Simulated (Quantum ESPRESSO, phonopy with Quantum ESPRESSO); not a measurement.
# Grüneisen parameters and expansion of PbS (Fm-3m), part 6 of 8

Which modes of PbS drive its thermal expansion?

Quantum ESPRESSO 7.5; DFT PBE, scalar-relativistic, plane waves, GBRV ultrasoft pseudopotentials.

So far. Step 5 (Born charges and dielectric tensor): The Born charges sum to zero within 0.0030 e; the rest is removed before use. Acoustic frequencies in this log differ from zero by the error of the sum rule, which ph.x does not impose. Step 6 (Forces on a displaced cell, k-mesh 4×4×4): At this level the gap is 0.50 eV on the k-mesh of the self-consistent run, which can miss the band edges.

The database entry behind the starting cell differs from later determinations by our own check (about 0.1 % short), so it need not match the best structure at ambient conditions.

## (8) Lattice dynamics at this volume, k-mesh 8×8×8, supercell k mesh 4×4×4

This step: DFT PBE, scalar-relativistic, plane waves, GBRV ultrasoft pseudopotentials (phonopy with Quantum ESPRESSO 4.10.0 / 7.5).

Run time: 15 min. Hardware: 4 threads of Arm Neoverse V1, shared host.

This step gave:

- point group: m-3m
- highest frequency found: 226.2 cm⁻¹
- Debye temperature (second moment): 219 K
- lowest frequency on the path: 0 cm⁻¹
- zero-point energy: 0.0385 eV/cell
- Γ frequencies: 0, 0, 0, 37.1, 37.1, 37.1 cm⁻¹ (negative: imaginary)

Phonopy, LO-TO term from ph.x's tensors. Phonon branches along the path, in cm⁻¹:

| point | branch 1 | branch 2 | branch 3 | branch 4 | branch 5 | branch 6 |
| --- | --- | --- | --- | --- | --- | --- |
| Γ | 0 | 0 | 0 | 37 | 37 | 196 |
| X | 36 | 36 | 45 | 85 | 85 | 103 |
| U | 37 | 56 | 62 | 127 | 137 | 144 |
| jump to K | 37 | 56 | 62 | 127 | 137 | 144 |
| Γ | 0 | 0 | 0 | 37 | 37 | 196 |
| L | 48 | 48 | 103 | 184 | 184 | 226 |
| W | 51 | 54 | 54 | 135 | 135 | 138 |
| X | 36 | 36 | 45 | 85 | 85 | 103 |

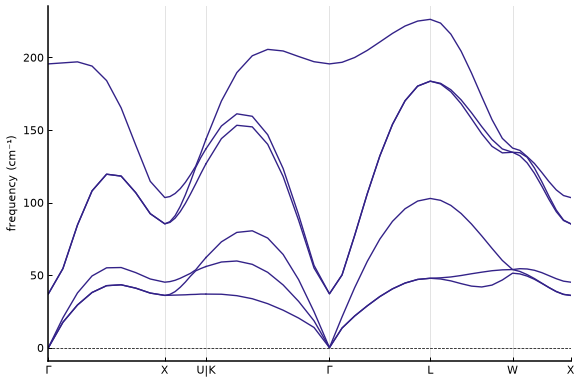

Phonon branches along the path.

Harmonic. Thermo, by row:

| T (K) | F_vib (meV/atom) | S (J/mol-atom/K) | C_V (J/mol-atom/K) |
| --- | --- | --- | --- |
| 0 | 19.25 | 0 | 0 |
| 50 | 17.3 | 10.05 | 13.46 |
| 100 | 8.88 | 21.88 | 20.23 |
| 150 | -4.83 | 30.6 | 22.57 |
| 200 | -22.48 | 37.24 | 23.54 |
| 250 | -43.2 | 42.55 | 24.02 |
| 300 | -66.43 | 46.96 | 24.29 |
| 350 | -91.76 | 50.72 | 24.46 |
| 400 | -118.9 | 53.99 | 24.57 |
| 450 | -147.7 | 56.89 | 24.65 |
| 500 | -177.8 | 59.49 | 24.7 |
| 550 | -209.3 | 61.84 | 24.74 |
| 600 | -241.9 | 64 | 24.77 |
| 650 | -275.6 | 65.98 | 24.8 |
| 700 | -310.2 | 67.82 | 24.82 |
| 750 | -345.8 | 69.53 | 24.83 |
| 800 | -382.3 | 71.14 | 24.84 |
| 850 | -419.6 | 72.64 | 24.86 |
| 900 | -457.6 | 74.06 | 24.86 |
| 950 | -496.3 | 75.41 | 24.87 |
| 1000 | -535.7 | 76.69 | 24.88 |

The modes has structure finer than the step of the table below, so its rows give means over 25 cm⁻¹, whole bins alone (the curve runs from -10 to 243 cm⁻¹). Peaks (cm⁻¹: height): Pb 40.9: 0.114; S 148.9: 0.0479, 204.6: 0.0245.

Phonopy on the run's constants, 17x17x17 mesh, Gaussian sigma 2.0 cm⁻¹. Modes against wavenumber; means over each step; values in 1/cm⁻¹/cell:

| wavenumber (cm⁻¹) | Pb | S |
| --- | --- | --- |
| 25 | 0.0167 | 9.3e-5 |
| 50 | 0.0721 | 7.5e-4 |
| 75 | 0.0239 | 0.00175 |
| 100 | 0.00609 | 0.00762 |
| 125 | 1.2e-4 | 0.0270 |
| 150 | 1.6e-4 | 0.0423 |
| 175 | 1.8e-4 | 0.0208 |
| 200 | 6.4e-4 | 0.0164 |
| 225 | 3.9e-5 | 0.00326 |

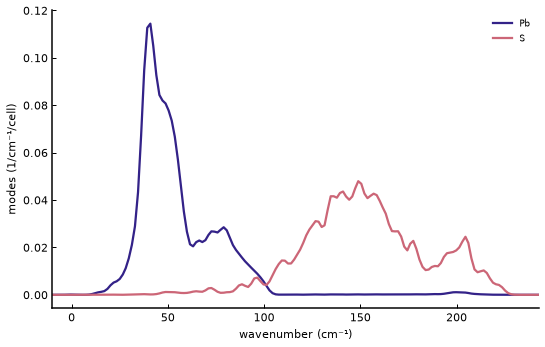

Modes against wavenumber.

No LO-TO term. The modes at Γ (shares of kinetic energy by element, %):

| mode | frequency (cm⁻¹) | symmetry | Pb % | S % |
| --- | --- | --- | --- | --- |
| 1 | 0.0 | T1u | 87 | 13 |
| 2 | 0.0 | T1u | 87 | 13 |
| 3 | 0.0 | T1u | 87 | 13 |
| 4 | 37.1 | T1u | 13 | 87 |
| 5 | 37.1 | T1u | 13 | 87 |
| 6 | 37.1 | T1u | 13 | 87 |

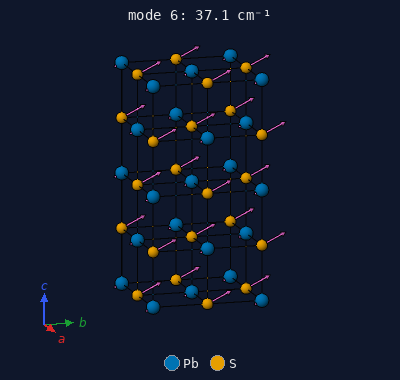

Displacement patterns of mode 6 at Γ; arrows are exaggerated. 1×1×2 conventional cells are drawn. Some periodic images of atoms are drawn too.

No mode is imaginary beyond numerical noise along the path.

The time given is that of the 2 pw.x runs on displaced cells behind this step, not all of which are shown.

## (9) Ground state at this cell, volume ratio 1.015

A tight ground state at this cell gives the energy and pressure of this member.

This step: DFT PBE, scalar-relativistic, plane waves, GBRV ultrasoft pseudopotentials (Quantum ESPRESSO 7.5).

System of this step: PbS. Symmetry: Fm-3m, No. 225, cubic system. The conventional cell has a = 6.034 Å, b = 6.034 Å, c = 6.034 Å, α = 90.00°, β = 90.00°, γ = 90.00°. Nearest to Pb lie 6 S at 3.02 Å. Nearest to S lie 6 Pb at 3.02 Å. Farther neighbours and most contacts between anions are not listed.

File scf.in:

```
 &control
    calculation='scf',
    prefix='x',
    outdir='./tmp',
    pseudo_dir='./pseudo',
    tprnfor=.true.,
    tstress=.true.,
 /
 &system
    ibrav=0,
    nat=2,
    ntyp=2,
    ecutwfc=40.0,
    ecutrho=240.0,
    occupations='fixed',
    nbnd=12,
 /
 &electrons
    conv_thr=1.0d-12,
    mixing_beta=0.7,
    electron_maxstep=100,
 /
ATOMIC_SPECIES
 Pb    207.2000  Pb.upf
 S      32.0600  S.upf
CELL_PARAMETERS angstrom
     0.000000000    3.017231969    3.017231969
     3.017231969    0.000000000    3.017231969
     3.017231969    3.017231969    0.000000000
ATOMIC_POSITIONS crystal
 Pb     0.000000000   0.000000000   0.000000000
 S      0.500000000   0.500000000   0.500000000
K_POINTS automatic
 10 10 10 0 0 0
```

The run is started by

```sh
> OMP_NUM_THREADS=1 mpirun -n 4 pw.x -nk 4 -in scf.in > scf.out
```

The program printed:

```text
[banner, memory and clock lines left out]
Program PWSCF v.7.5

     Message from routine setup:
     using ibrav=0 with symmetry is DISCOURAGED, use correct ibrav instead

     G-vector sticks info

     bravais-lattice index     =            0
     lattice parameter (alat)  =       8.0635  a.u.
     unit-cell volume          =     370.7257 (a.u.)^3
     number of atoms/cell      =            2
     number of atomic types    =            2
     number of electrons       =        20.00
[...]
Total force =     0.000000     Total SCF correction =     0.000000

     Computing stress (Cartesian axis) and pressure

     negative rho (up, down):  1.596E-02 0.000E+00
          total   stress  (Ry/bohr**3)                   (kbar)     P=       -7.71
  -0.00005241   0.00000000  -0.00000000           -7.71        0.00       -0.00
   0.00000000  -0.00005241  -0.00000000            0.00       -7.71       -0.00
  -0.00000000  -0.00000000  -0.00005241           -0.00       -0.00       -7.71

     XML data file, charge density, pseudopotentials, collected wavefunctions
[key lines of the parts left out:]
!    total energy              =    -188.33563997 Ry
convergence has been achieved in  16 iterations
```

The job ended after 13 s (4 MPI ranks).

At this level the gap is 0.54 eV on the k-mesh of the self-consistent run, which can miss the band edges.

## (10) Zone-centre response

In a polar crystal the Born charges and ε∞ give the long-range dipole term that a finite supercell misses.

File ph.in:

```
phonons
 &inputph
    prefix='x',
    outdir='./tmp',
    fildyn='x.dyn',
    tr2_ph=1.0d-18,
    epsil=.true.,
 /
0.000000000 0.000000000 0.000000000
```

scf.in is that of step 9.

The run is started by

```sh
> OMP_NUM_THREADS=1 mpirun -n 4 ph.x -nk 4 -in ph.in > ph.out
```

The program printed:

```text
[banner, memory and clock lines left out]
Program PHONON v.7.5

     ./tmp/x.save/

     IMPORTANT: XC functional enforced from input :
     Exchange-correlation= PBE
                           (   1   4   3   4   0   0   0)
     Any further DFT definition will be discarded
     Please, verify this is what you really want

     G-vector sticks info

     Check: negative core charge=   -0.000005

     negative rho (up, down):  1.596E-02 0.000E+00
     Reading collected, re-writing distributed wavefunctions in ./tmp/

     Number and degeneracy of irreps per q-point
[...]
freq (    1) =       0.139822 [THz] =       4.663948 [cm-1]
     freq (    2) =       0.139822 [THz] =       4.663948 [cm-1]
     freq (    3) =       0.139822 [THz] =       4.663948 [cm-1]
     freq (    4) =       0.727272 [THz] =      24.259179 [cm-1]
     freq (    5) =       0.727272 [THz] =      24.259179 [cm-1]
     freq (    6) =       0.727272 [THz] =      24.259179 [cm-1]
 **************************************************************************

     Mode symmetry, O_h (m-3m)  point group:

     freq (   1-   3) =          4.7  [cm-1]   --> T_1u G_15  G_4- I
     freq (   4-   6) =         24.3  [cm-1]   --> T_1u G_15  G_4- I
```

The job ended after 3.1 min (4 MPI ranks; 12 min of CPU time).

ε∞:

```
15.88  0.00  0.00
 0.00 15.88  0.00
 0.00  0.00 15.88
```

The Born charges sum to zero within 0.0030 e; the rest is removed before use. Acoustic frequencies in this log differ from zero by the error of the sum rule, which ph.x does not impose.

## (11) Forces on a displaced cell, k-mesh 4×4×4 (run 3)

One atom (for the harmonic constants) or a pair of atoms (for the cubic ones) is moved by a few hundredths of an ångström; the forces on all atoms give a column of force constants. The threshold is tight because the forces are small.

System of this step: PbS. Symmetry: Imm2, No. 44, orthorhombic system. The conventional cell has a = 8.534 Å, b = 12.069 Å, c = 8.534 Å, α = 90.00°, β = 90.00°, γ = 90.00°. Pb has 6 S at 3.00 to 3.03 Å nearest. Nearest to Pb lie 6 S at 3.02 Å. Pb has 6 S at 3.02 Å nearest. Nearest to S lie 6 Pb at 3.02 Å. Farther neighbours and most contacts between anions are not listed.

File disp-00001.in:

```
 &control
    calculation='scf',
    prefix='x',
    outdir='./tmp',
    pseudo_dir='./pseudo',
    tprnfor=.true.,
    disk_io='none',
 /
 &system
    ibrav=0,
    nat=16,
    ntyp=2,
    ecutwfc=40.0,
    ecutrho=240.0,
    occupations='fixed',
    nbnd=82,
 /
 &electrons
    conv_thr=1.0d-11,
    mixing_beta=0.7,
    electron_maxstep=100,
 /
ATOMIC_SPECIES
 Pb    207.2000  Pb.upf
 S      32.0600  S.upf
CELL_PARAMETERS angstrom
     0.000000000    6.034463937    6.034463937
     6.034463937    0.000000000    6.034463937
     6.034463937    6.034463937    0.000000000
ATOMIC_POSITIONS crystal
 Pb     0.002343561   0.000000000   0.000000000
 Pb     0.500000000   0.000000000   0.000000000
 Pb     0.000000000   0.500000000   0.000000000
 Pb     0.500000000   0.500000000   0.000000000
 Pb     0.000000000   0.000000000   0.500000000
 Pb     0.500000000   0.000000000   0.500000000
 Pb     0.000000000   0.500000000   0.500000000
 Pb     0.500000000   0.500000000   0.500000000
 S      0.250000000   0.250000000   0.250000000
 S      0.750000000   0.250000000   0.250000000
 S      0.250000000   0.750000000   0.250000000
 S      0.750000000   0.750000000   0.250000000
 S      0.250000000   0.250000000   0.750000000
 S      0.750000000   0.250000000   0.750000000
 S      0.250000000   0.750000000   0.750000000
 S      0.750000000   0.750000000   0.750000000
K_POINTS automatic
 4 4 4 0 0 0
```

The run is started by

```sh
> OMP_NUM_THREADS=1 mpirun -n 2 pw.x -nk 2 -in disp-00001.in > disp-00001.out
```

The program printed:

```text
[banner, memory and clock lines left out]
Program PWSCF v.7.5

     Message from routine setup:
     using ibrav=0 with symmetry is DISCOURAGED, use correct ibrav instead

     G-vector sticks info

     bravais-lattice index     =            0
     lattice parameter (alat)  =      16.1270  a.u.
     unit-cell volume          =    2965.8056 (a.u.)^3
     number of atoms/cell      =           16
     number of atomic types    =            2
     number of electrons       =       160.00
[...]
atom    1 type  1   force =     0.00000000   -0.00124193   -0.00124193
     atom    2 type  1   force =    -0.00000000    0.00069021    0.00069021
     atom    3 type  1   force =     0.00056705   -0.00001112    0.00012315
[...]
atom   15 type  2   force =     0.00000050    0.00006085    0.00006085
     atom   16 type  2   force =     0.00000025   -0.00002709   -0.00002709

     Total force =     0.002651     Total SCF correction =     0.000009
     Message from routine punch:
     Nothing written, as per user request (disk_io='none')
[key lines of the parts left out:]
!    total energy              =   -1506.68529910 Ry
convergence has been achieved in  21 iterations
```

Wall time 15 min (2 MPI ranks); 30 min of CPU time.

## (12) Lattice dynamics at this volume, k-mesh 8×8×8, supercell k mesh 4×4×4 (run 2)

This step: DFT PBE, scalar-relativistic, plane waves, GBRV ultrasoft pseudopotentials (phonopy with Quantum ESPRESSO 4.10.0 / 7.5).

Wall time 15 min (4 threads); 61 min of CPU time.

No mode is imaginary beyond numerical noise along the path. The highest zone-centre mode (no LO–TO term) moved by -69.6 % for a volume change of +1.5 %.

The time given is that of the 2 pw.x runs on displaced cells behind this step, not all of which are shown.

## (13) Ground state at this cell, volume ratio 0.985

A tight ground state at this cell gives the energy and pressure of this member.

This step: DFT PBE, scalar-relativistic, plane waves, GBRV ultrasoft pseudopotentials (Quantum ESPRESSO 7.5).

System of this step: PbS. It takes space group Fm-3m (No. 225, cubic). The conventional cell has a = 5.974 Å, b = 5.974 Å, c = 5.974 Å, α = 90.00°, β = 90.00°, γ = 90.00°. Pb has 6 S at 2.99 Å nearest. S has 6 Pb at 2.99 Å nearest. Farther neighbours and most contacts between anions are not listed.

scf.in: that of step 10 with these lines changed.

```diff
@@ -26,5 +26,5 @@
 CELL_PARAMETERS angstrom
-     0.000000000    3.017231969    3.017231969
-     3.017231969    0.000000000    3.017231969
-     3.017231969    3.017231969    0.000000000
+     0.000000000    2.987207768    2.987207768
+     2.987207768    0.000000000    2.987207768
+     2.987207768    2.987207768    0.000000000
 ATOMIC_POSITIONS crystal
```

The run is started by

```sh
> OMP_NUM_THREADS=1 mpirun -n 4 pw.x -nk 4 -in scf.in > scf.out
```

The program printed:

```text
[banner, memory and clock lines left out]
Program PWSCF v.7.5

     Message from routine setup:
     using ibrav=0 with symmetry is DISCOURAGED, use correct ibrav instead

     G-vector sticks info

     bravais-lattice index     =            0
     lattice parameter (alat)  =       7.9832  a.u.
     unit-cell volume          =     359.7683 (a.u.)^3
     number of atoms/cell      =            2
     number of atomic types    =            2
     number of electrons       =        20.00
[...]
Total force =     0.000000     Total SCF correction =     0.000000

     Computing stress (Cartesian axis) and pressure

     negative rho (up, down):  1.600E-02 0.000E+00
          total   stress  (Ry/bohr**3)                   (kbar)     P=        8.18
   0.00005560  -0.00000000  -0.00000000            8.18       -0.00       -0.00
  -0.00000000   0.00005560  -0.00000000           -0.00        8.18       -0.00
  -0.00000000  -0.00000000   0.00005560           -0.00       -0.00        8.18

     XML data file, charge density, pseudopotentials, collected wavefunctions
[key lines of the parts left out:]
!    total energy              =    -188.33562790 Ry
convergence has been achieved in  16 iterations
```

Run time: 12 s. Hardware: 4 MPI ranks.

The run ends at a pressure of 0.82 GPa.

## (14) Born charges and dielectric tensor

In a polar crystal the Born charges and ε∞ give the long-range dipole term that a finite supercell misses.

ph.in is that of step 10.

scf.in is that of step 13.

The run is started by

```sh
> OMP_NUM_THREADS=1 mpirun -n 4 ph.x -nk 4 -in ph.in > ph.out
```

The program printed:

```text
[banner, memory and clock lines left out]
Program PHONON v.7.5

     ./tmp/x.save/

     IMPORTANT: XC functional enforced from input :
     Exchange-correlation= PBE
                           (   1   4   3   4   0   0   0)
     Any further DFT definition will be discarded
     Please, verify this is what you really want

     G-vector sticks info

     Check: negative core charge=   -0.000005

     negative rho (up, down):  1.600E-02 0.000E+00
     Reading collected, re-writing distributed wavefunctions in ./tmp/

     Number and degeneracy of irreps per q-point
[...]
freq (    1) =       0.161229 [THz] =       5.378020 [cm-1]
     freq (    2) =       0.161229 [THz] =       5.378020 [cm-1]
     freq (    3) =       0.161229 [THz] =       5.378020 [cm-1]
     freq (    4) =       1.693577 [THz] =      56.491649 [cm-1]
     freq (    5) =       1.693577 [THz] =      56.491649 [cm-1]
     freq (    6) =       1.693577 [THz] =      56.491649 [cm-1]
 **************************************************************************

     Mode symmetry, O_h (m-3m)  point group:

     freq (   1-   3) =          5.4  [cm-1]   --> T_1u G_15  G_4- I
     freq (   4-   6) =         56.5  [cm-1]   --> T_1u G_15  G_4- I
```

Wall time 3 min (4 MPI ranks).

ε∞:

```
17.39  0.00  0.00
 0.00 17.39  0.00
 0.00  0.00 17.39
```

The Born charges sum to zero within 0.0028 e; the rest is removed before use. Acoustic frequencies in this log differ from zero by the error of the sum rule, which ph.x does not impose.

## (15) A displaced supercell, k-mesh 4×4×4

One atom (for the harmonic constants) or a pair of atoms (for the cubic ones) is moved by a few hundredths of an ångström; the forces on all atoms give a column of force constants. The threshold is tight because the forces are small.

System of this step: PbS. Symmetry: Imm2, No. 44, orthorhombic system. The conventional cell has a = 8.449 Å, b = 11.949 Å, c = 8.449 Å, α = 90.00°, β = 90.00°, γ = 90.00°. Nearest to Pb lie 6 S at 2.97 to 3.00 Å. Nearest to Pb lie 6 S at 2.99 Å. Pb has 6 S at 2.99 Å nearest. S has 6 Pb at 2.99 Å nearest. Farther neighbours and most contacts between anions are not listed.

disp-00001.in: that of step 11 with these lines changed.

```diff
@@ -26,7 +26,7 @@
 CELL_PARAMETERS angstrom
-     0.000000000    6.034463937    6.034463937
-     6.034463937    0.000000000    6.034463937
-     6.034463937    6.034463937    0.000000000
+     0.000000000    5.974415536    5.974415536
+     5.974415536    0.000000000    5.974415536
+     5.974415536    5.974415536    0.000000000
 ATOMIC_POSITIONS crystal
- Pb     0.002343561   0.000000000   0.000000000
+ Pb     0.002367116   0.000000000   0.000000000
  Pb     0.500000000   0.000000000   0.000000000
```

The run is started by

```sh
> OMP_NUM_THREADS=1 mpirun -n 2 pw.x -nk 2 -in disp-00001.in > disp-00001.out
```

The program printed:

```text
[banner, memory and clock lines left out]
Program PWSCF v.7.5

     Message from routine setup:
     using ibrav=0 with symmetry is DISCOURAGED, use correct ibrav instead

     G-vector sticks info

     bravais-lattice index     =            0
     lattice parameter (alat)  =      15.9665  a.u.
     unit-cell volume          =    2878.1464 (a.u.)^3
     number of atoms/cell      =           16
     number of atomic types    =            2
     number of electrons       =       160.00
[...]
atom    1 type  1   force =    -0.00000000   -0.00145728   -0.00145728
     atom    2 type  1   force =     0.00000000    0.00072899    0.00072899
     atom    3 type  1   force =     0.00059025   -0.00001090    0.00013833
[...]
atom   15 type  2   force =     0.00000119    0.00004949    0.00004949
     atom   16 type  2   force =     0.00000031   -0.00003203   -0.00003203

     Total force =     0.002903     Total SCF correction =     0.000003
     Message from routine punch:
     Nothing written, as per user request (disk_io='none')
[key lines of the parts left out:]
!    total energy              =   -1506.68523521 Ry
convergence has been achieved in  21 iterations
```

Wall time 15 min (2 MPI ranks); 31 min of CPU time.

## (16) Lattice dynamics at this volume, k-mesh 8×8×8, supercell k mesh 4×4×4 (run 3)

This step: DFT PBE, scalar-relativistic, plane waves, GBRV ultrasoft pseudopotentials (phonopy with Quantum ESPRESSO 4.10.0 / 7.5).

Elapsed: 15 min, on 4 threads; 59 min of CPU time.

No mode is imaginary beyond numerical noise along the path. The highest zone-centre mode (no LO–TO term) moved by +39.3 % for a volume change of -1.5 %.

The time given is that of the 2 pw.x runs on displaced cells behind this step, not all of which are shown.

## (17) Ground state at this cell, volume ratio 1.03

A tight ground state at this cell gives the energy and pressure of this member.

This step: DFT PBE, scalar-relativistic, plane waves, GBRV ultrasoft pseudopotentials (Quantum ESPRESSO 7.5).

System of this step: PbS. It takes space group Fm-3m (No. 225, cubic). Conventional cell: a = 6.064 Å, b = 6.064 Å, c = 6.064 Å, α = 90.00°, β = 90.00°, γ = 90.00°. Nearest to Pb lie 6 S at 3.03 Å. S has 6 Pb at 3.03 Å nearest. Farther neighbours and most contacts between anions are not listed.

scf.in: that of step 14 with these lines changed.

```diff
@@ -26,5 +26,5 @@
 CELL_PARAMETERS angstrom
-     0.000000000    2.987207768    2.987207768
-     2.987207768    0.000000000    2.987207768
-     2.987207768    2.987207768    0.000000000
+     0.000000000    3.032022558    3.032022558
+     3.032022558    0.000000000    3.032022558
+     3.032022558    3.032022558    0.000000000
 ATOMIC_POSITIONS crystal
```

The run is started by

```sh
> OMP_NUM_THREADS=1 mpirun -n 4 pw.x -nk 4 -in scf.in > scf.out
```

The program printed:

```text
[banner, memory and clock lines left out]
Program PWSCF v.7.5

     Message from routine setup:
     using ibrav=0 with symmetry is DISCOURAGED, use correct ibrav instead

     G-vector sticks info

     bravais-lattice index     =            0
     lattice parameter (alat)  =       8.1030  a.u.
     unit-cell volume          =     376.2044 (a.u.)^3
     number of atoms/cell      =            2
     number of atomic types    =            2
     number of electrons       =        20.00
[...]
Total force =     0.000000     Total SCF correction =     0.000000

     Computing stress (Cartesian axis) and pressure

     negative rho (up, down):  1.593E-02 0.000E+00
          total   stress  (Ry/bohr**3)                   (kbar)     P=      -14.75
  -0.00010026   0.00000000   0.00000000          -14.75        0.00        0.00
   0.00000000  -0.00010026   0.00000000            0.00      -14.75        0.00
   0.00000000   0.00000000  -0.00010026            0.00        0.00      -14.75

     XML data file, charge density, pseudopotentials, collected wavefunctions
[key lines of the parts left out:]
!    total energy              =    -188.33522477 Ry
convergence has been achieved in  16 iterations
```

The job ended after 13 s (4 MPI ranks; 52 s of CPU time).

The run ends at a pressure of -1.48 GPa.

(Part 6 of 8 ends here.)

[Logs are printed without paths, hosts, clocks, repeated set-up lines and the standing remarks that a program may print on its own settings, such as how far it seeks lower states.]

[Hosts, paths, dates, database ids (printed as entryN), source tags and the programs' standing remarks are cut or masked in the printed files.]

[A step with changed settings may run another functional than the one named; its input shows which.]

[Pressures of single members of a volume series are the stress at the run's cutoff; with an incomplete basis they can lie off −dE/dV of the same runs, and they are not shown converged.]
